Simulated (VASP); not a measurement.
# Core-hole spectrum of CuRhO2, part 3 of 3

What does the core hole do to the absorption edge in CuRhO2? The cell has space group R-3m. The start is a cell from a database of measured crystal structures.

VASP 6.6.1, plane waves and PAW; the level of theory is named at each step.

Still holding for the runs below: The magnetic state follows from one typed start and may not be the lowest.

So far. Step 3 (L2,3 edge, Wyckoff site Cu a, full hole): The smoothed xx curve reaches a tenth of its top at about 923 eV.

The database entry behind the starting cell differs from later determinations by our own check (c about 0.4 % long), so it need not match the best structure at ambient conditions.

## Step 4: L2,3 edge, Wyckoff site Cu a, no hole

This step: supercell core-hole method, LDA, no hole, spin-polarised from a ferromagnetic start; plane waves and PAW (Cu, Rh_pv, Cu, O) (VASP 6.6.1).

With CLZ = 0 the final states feel no hole, which shows what the hole does. NBANDS covers the range above the edge.

The input, INCAR:

```
SYSTEM = CuRhO2
PREC = Accurate
ENCUT = 400
EDIFF = 1E-06
NELM = 100
ISMEAR = 0
SIGMA = 0.05
LREAL = .FALSE.
ALGO = Normal
GGA = CA
NBANDS = 184
ISPIN = 2
MAGMOM = 1 0 0 0 0 1 1 1 0 0 0 0 0 0 0 0
LASPH = .TRUE.
LMAXMIX = 4
LWAVE = .FALSE.
LCHARG = .FALSE.
KPAR = 4
ICORELEVEL = 2
CLNT = 1
CLN = 2
CLL = 1
CLZ = 0
CH_LSPEC = .TRUE.
CH_NEDOS = 1500
CH_SIGMA = 0.5
```

The input, POSCAR:

```
CuRhO2
1.0
   -6.1500000000      0.0000000000      0.0000000000
    3.0750000000     -5.3260562334      0.0000000000
   -3.0750000000     -1.7753520778      5.7216666667
Cu Rh Cu O
1 4 3 8
Direct
    0.5000000000      0.5000000000      0.0000000000
    0.5000000000      0.0000000000      0.5000000000
    0.5000000000      0.5000000000      0.5000000000
    0.0000000000      0.0000000000      0.5000000000
    0.0000000000      0.5000000000      0.5000000000
    0.5000000000      0.0000000000      0.0000000000
    0.0000000000      0.5000000000      0.0000000000
    0.0000000000      0.0000000000      0.0000000000
    0.7220000000      0.6110000000      0.6670000000
    0.7220000000      0.1110000000      0.6670000000
    0.2220000000      0.6110000000      0.6670000000
    0.2220000000      0.1110000000      0.6670000000
    0.2780000000      0.3890000000      0.3330000000
    0.2780000000      0.8890000000      0.3330000000
    0.7780000000      0.3890000000      0.3330000000
    0.7780000000      0.8890000000      0.3330000000
```

The input, KPOINTS:

```
Automatic mesh
0
Gamma
4 3 3
0 0 0
```

Potentials, in the order of the species: Cu, Rh_pv, Cu and O (PBE family, release 64).

Launch:

```console
$ mpirun -np 8 vasp_std
```

Output:

```text
[banner, memory and clock lines left out]
running    8 mpi-ranks, on    1 nodes
 distrk:  each k-point on    2 cores,    4 groups
 distr:  one band on    1 cores,    2 groups

 POSCAR found type information on POSCAR CuRhCuO
 POSCAR found :  4 types and      16 ions
 [... a notice as in an earlier step ...]

 [... a notice as in an earlier step ...]

 LDA part: xc-table for (Slater(with rela. corr.)+CA(PZ))
 , standard interpolation
 [... a notice as in an earlier step ...]

 POSCAR, INCAR and KPOINTS ok, starting setup
 FFT: planning ... GRIDC
 FFT: planning ... GRID_SOFT
 FFT: planning ... GRID
 WAVECAR not read
 entering main loop
       N       E                     dE             d eps       ncg     rms          rms(c)
DAV:   1     0.175800013321E+04    0.17580E+04   -0.48671E+04 16232   0.923E+02
DAV:   2     0.115692960436E+03   -0.16423E+04   -0.14338E+04 14168   0.304E+02
DAV:   3    -0.114488989652E+03   -0.23018E+03   -0.19942E+03 15016   0.113E+02
DAV:   4    -0.126451602808E+03   -0.11963E+02   -0.11705E+02 17216   0.290E+01
DAV:   5    -0.126661563853E+03   -0.20996E+00   -0.20978E+00 16768   0.423E+00    0.605E+01
DAV:   6    -0.122313210682E+03    0.43484E+01   -0.37490E+01 20248   0.728E+01    0.290E+01
DAV:   7    -0.110237948746E+03    0.12075E+02   -0.22236E+01 19208   0.715E+01    0.186E+01
DAV:   8    -0.110132464653E+03    0.10548E+00   -0.20724E+00 21144   0.746E+00    0.867E+00
DAV:   9    -0.110060150526E+03    0.72314E-01   -0.28917E-01 20024   0.400E+00    0.222E+00
DAV:  10    -0.110004437462E+03    0.55713E-01   -0.13988E-01 19648   0.517E+00    0.782E-01
DAV:  11    -0.109998025026E+03    0.64124E-02   -0.21995E-02 21640   0.160E+00    0.259E-01
DAV:  12    -0.109997850828E+03    0.17420E-03   -0.31366E-03 17336   0.164E-01    0.107E-01
DAV:  13    -0.109997777006E+03    0.73822E-04   -0.43115E-04 19208   0.236E-01    0.663E-02
DAV:  14    -0.109997721884E+03    0.55122E-04   -0.89531E-05 19888   0.140E-01    0.170E-02
DAV:  15    -0.109997720116E+03    0.17683E-05   -0.16904E-05 20384   0.439E-02    0.116E-02
DAV:  16    -0.109997718149E+03    0.19665E-05   -0.38310E-06 15928   0.299E-02    0.258E-03
DAV:  17    -0.109997718241E+03   -0.91157E-07   -0.72170E-07  9424   0.642E-03
   1 F= -.10999772E+03 E0= -.10999772E+03  d E =-.390073E-21  mag=     0.0001
 Starting Core_Hole_Spec
 Ending Core_Hole_Spec
```

The job ended after 96 s (8 MPI ranks of AMD EPYC 9R45, shared host; peak memory 3.2 GiB).

OUTCAR, selected parts (step 4):

```text
 Found     19 irreducible k-points:

   NELECT =     152.0000    total number of electrons

 the core state eigenenergies are
   1-  1s  -8842.3156  2s  -1054.5167  2p   -908.9892  3s   -106.0761  3p    -63.4458

   2-  1s -23025.1525  2s  -3330.3698  2p  -2983.4498  3s   -587.5974  3p   -473.5926
       3d   -291.4507  4s    -72.9311
   3-  1s -23025.1525  2s  -3330.3697  2p  -2983.4498  3s   -587.5973  3p   -473.5926
       3d   -291.4507  4s    -72.9311
   4-  1s -23025.1525  2s  -3330.3697  2p  -2983.4498  3s   -587.5973  3p   -473.5926
       3d   -291.4507  4s    -72.9311
   5-  1s -23025.1525  2s  -3330.3697  2p  -2983.4498  3s   -587.5973  3p   -473.5926
       3d   -291.4507  4s    -72.9311
   6-  1s  -8842.3155  2s  -1054.5166  2p   -908.9891  3s   -106.0761  3p    -63.4458

   7-  1s  -8842.3155  2s  -1054.5166  2p   -908.9891  3s   -106.0761  3p    -63.4458

   8-  1s  -8842.3155  2s  -1054.5166  2p   -908.9891  3s   -106.0761  3p    -63.4458

   9-  1s   -501.7340
  10-  1s   -501.7340
  11-  1s   -501.7340
  12-  1s   -501.7340
  13-  1s   -501.7340
  14-  1s   -501.7340
  15-  1s   -501.7340
  16-  1s   -501.7340

 E-fermi :   6.1697

 spin component 1
 k-point     1 :       0.0000    0.0000    0.0000
  band No.  band energies     occupation
    ...
     72       4.9254      1.00000
     73       5.1752      1.00000
     74       5.5174      1.00000
     75       5.5174      1.00000
     76       5.5174      1.00000
     77       7.5325      0.00000
     78       7.6310      0.00000
     79       7.6310      0.00000
     80       7.6310      0.00000
     81       8.3986      0.00000
    ...

 k-point     2 :       0.2500    0.0000   -0.0000
  band No.  band energies     occupation
    ...
     72       5.1344      1.00000
     73       5.2231      1.00000
     74       5.4053      1.00000
     75       5.5339      1.00000
     76       5.5339      1.00000
     77       6.8179      0.00000
     78       7.3300      0.00000
     79       7.3300      0.00000
     80       7.7988      0.00000
     81       8.3778      0.00000
    ...

 k-point     3 :       0.5000    0.0000   -0.0000
  band No.  band energies     occupation
    ...
     72       5.3468      1.00000
     73       5.4709      1.00000
     74       5.4709      1.00000
     75       5.5565      1.00000
     76       5.5565      1.00000
     77       7.3407      0.00000
     78       7.3407      0.00000
     79       7.4730      0.00000
     80       7.4730      0.00000
     81       7.8393      0.00000
    ...

 k-point     4 :       0.0000    0.3333    0.0000
  band No.  band energies     occupation
    ...
     72       5.0805      1.00000
     73       5.3253      1.00000
     74       5.4389      1.00000
     75       5.5397      1.00000
     76       5.5397      1.00000
     77       6.4971      0.00000
     78       7.4012      0.00000
     79       7.4012      0.00000
     80       7.5119      0.00000
     81       8.2513      0.00000
    ...

  Total       -9.8427058     -9.8427058    -22.9675081      0.0000000      0.0000000      0.0000000
  in kB      -84.1437125    -84.1437125   -196.3455419      0.0000000      0.0000000      0.0000000
  external PRESSURE =    -121.5443223 kB  Pullay stress =       0.0000000 kB

 POSITION                                       TOTAL-FORCE (eV/Angst)
 -----------------------------------------------------------------------------------
     -1.53750     -2.66303      0.00000        -0.000000     -0.000000     -0.000000
     -4.61250     -0.88768      2.86083        -0.000000      0.000000     -0.000000
     -3.07500     -3.55070      2.86083        -0.000000     -0.000000     -0.000000
     -1.53750     -0.88768      2.86083        -0.000000      0.000000     -0.000000
      0.00000     -3.55070      2.86083        -0.000000      0.000000     -0.000000
     -3.07500      0.00000      0.00000        -0.000000     -0.000000     -0.000000
      1.53750     -2.66303      0.00000        -0.000000     -0.000000     -0.000000
      0.00000      0.00000      0.00000        -0.000000      0.000000     -0.000000
     -4.61250     -4.43838      3.81635         0.000000     -0.000000      1.200016
     -6.15000     -1.77535      3.81635        -0.000003     -0.000002      1.199971
     -1.53750     -4.43838      3.81635         0.000000      0.000004      1.199971
     -3.07500     -1.77535      3.81635         0.000003     -0.000002      1.199971
     -1.53750     -2.66303      1.90532        -0.000000      0.000000     -1.200016
      0.00000     -5.32606      1.90532         0.000003      0.000002     -1.199971
     -4.61250     -2.66303      1.90532        -0.000000     -0.000004     -1.199971
     -3.07500     -5.32606      1.90532        -0.000003      0.000002     -1.199971
 -----------------------------------------------------------------------------------
    total drift:                                0.000000     -0.000000      0.000000

  FREE ENERGIE OF THE ION-ELECTRON SYSTEM (eV)
  ---------------------------------------------------
  free  energy   TOTEN  =      -109.9977182406 eV

  energy  without entropy=     -109.9977182406  energy(sigma->0) =     -109.99771824

[... 9 parts as in an earlier step ...]

[... 5 further parts left out ...]
```

This step gave:

| Property | Result |
| --- | --- |
| free energy (TOTEN) | -109.9977 eV |
| Fermi energy | 6.170 eV |

The imaginary dielectric function times 10^5 has structure finer than the step of the table below, so its rows give means over 2.5 eV, whole bins alone (the curve runs from 920 to 965 eV). Peaks (eV: height): xx 924.75: 22.3, 928.90: 16.2, 932.17: 10.1, 943.38: 18.2, 948.66: 16.1; zz 924.62: 49.3, 943.25: 13.0, 948.66: 20.0.

Smoothed further by a Gaussian, to a width of roughly 1 to 1.2 eV in all; heights scale with one over the cell volume; the energy axis is the program's own, and the fall at its high end is where NBANDS ends. Table of imaginary dielectric function times 10^5 by photon energy; means over each step:

```csv
photon energy (eV),xx,zz
922.5,1.92,4.75
925.0,19.4,41.6
927.5,9.68,7.85
930.0,11.0,2.25
932.5,9.51,5.11
935.0,7.72,7.04
937.5,6.19,6.26
940.0,6.78,6.87
942.5,14.8,11.3
945.0,12.5,7.56
947.5,12.2,12.2
950.0,14.0,14.6
952.5,8.10,12.6
955.0,5.81,8.80
957.5,1.30,1.82
960.0,5.0e-5,7.9e-5
```

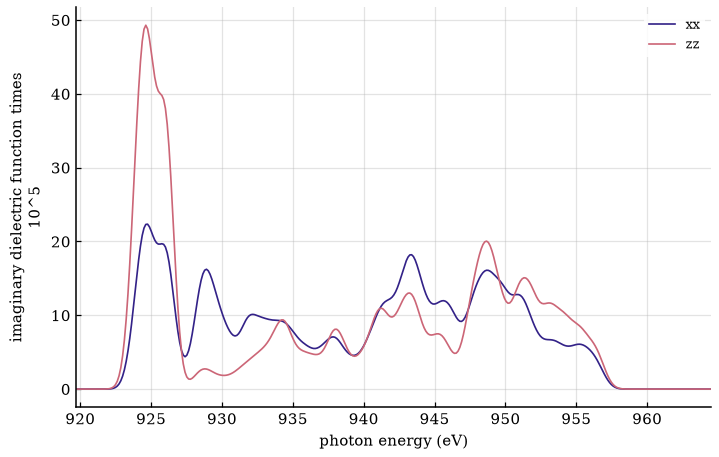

Imaginary dielectric function times 10^5, plotted against photon energy.

The smoothed xx curve reaches a tenth of its top at about 923 eV.

## Step 5: Summary

This step: supercell core-hole method, LDA; plane waves and PAW (VASP 6.6.1).

Derived from the runs above.

Core-hole runs:

```csv
site,hole,cost (core minutes)
Cu a,full hole,13.33
Cu a,no hole,12.8
```

## Step 6: Summary of results

```yaml
l2_3_edge_of_cu_a_full_hole: xx reaches a tenth of its top at 922.73 eV on the program's axis; share within the next 5 eV of the next 20 eV: 19 %
l2_3_edge_of_cu_a_no_hole: xx reaches a tenth of its top at 923.05 eV on the program's axis; share within the next 5 eV of the next 20 eV: 33 %
```

What this shows: The Cu L2,3 edge, for light polarised along x, reaches a tenth of its top at 922.73 eV on the program's axis. That mark passes over any weaker pre-edge, and only dipole transitions enter. In the charged run (full hole) weight just under or at the onset may be a state bound to the hole or the highest filled band counted as a final state; this wasn't checked, so onset and share of that run are in doubt. Share of the first 20 eV of absorption that lies within 5 eV of the onset: 33 % with no hole and 19 % with full hole. One site of the element was run (Wyckoff letter a). With 16 atoms and a 4×3×3 mesh the peak shapes still carry the imprint of the mesh, and the holes are close enough to feel one another. The fall at the high end is where NBANDS ends. The method knows neither the spin-orbit splitting of the core shell nor multiplets, so the measured edge has more structure. The other core electrons stay frozen, so neither the program's energy axis nor the change of TOTEN is an excitation energy; spectra are aligned at the onset when set beside measurement. The given cell is kept, although it stands at -12.2 GPa at LDA and ENCUT = 400 eV, which holds the mismatch of the given cell with this functional and any basis-set error. The atoms weren't relaxed and carry forces of up to 1.2 eV/Å at LDA in the cell without a hole, so the numbers belong to the given coordinates, and a relaxation would change them. All of it rests on one ferromagnetic start, which may not be the order of the real compound. Not tabulated here, as repeats of values shown or as unfit to read for their mesh, reference level or band range: gaps (L2,3 edge, supercell without a hole); pressures of a box with vacuum or a charge (L2,3 edge); core levels (L2,3 edge).

[Lines on the potential files, build, host, timing and source positions are cut from VASP's logs without a mark.]

[Logs are printed without paths, hosts, clocks, repeated set-up lines and the standing remarks that a program may print on its own settings, such as how far it seeks lower states.]

[Hosts, paths, dates, database ids (printed as entryN), source tags and the programs' standing remarks are cut or masked in the printed files.]
